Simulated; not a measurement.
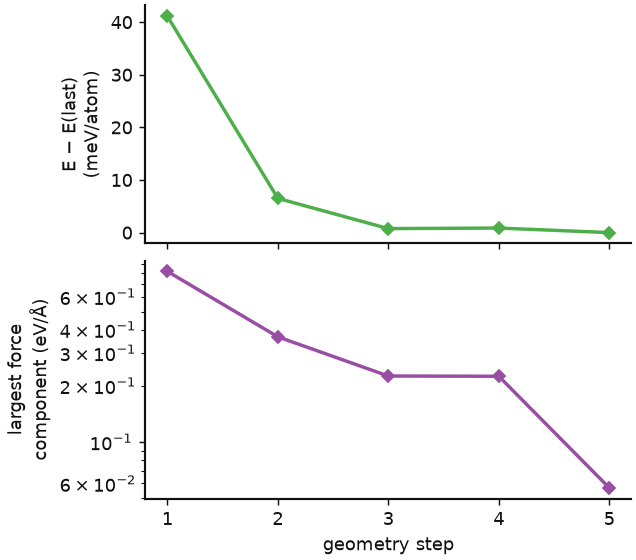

History of a geometry optimisation. Only the atoms move.

System: H₃BrO (Cm, 5 atoms in the cell).
Method: DFT BLYP, scalar-relativistic, plane waves, PAW; cutoff 420 eV, 1×1×1 k-mesh, Gaussian smearing of 0.1 eV.

> How did the optimisation end?

It had not finished: it stopped at geometry 5. The energy fell by about 41 meV/atom from the first step to the last. Step 4 went uphill and was rejected by the line search. The largest force component goes from about 0.82 eV/Å at the start to 0.057 eV/Å at the end.

Cost: the BLYP relaxation behind this (5 atoms in its input) lasted 6.6 s of wall time on one thread (processor not recorded). The program was a development build.
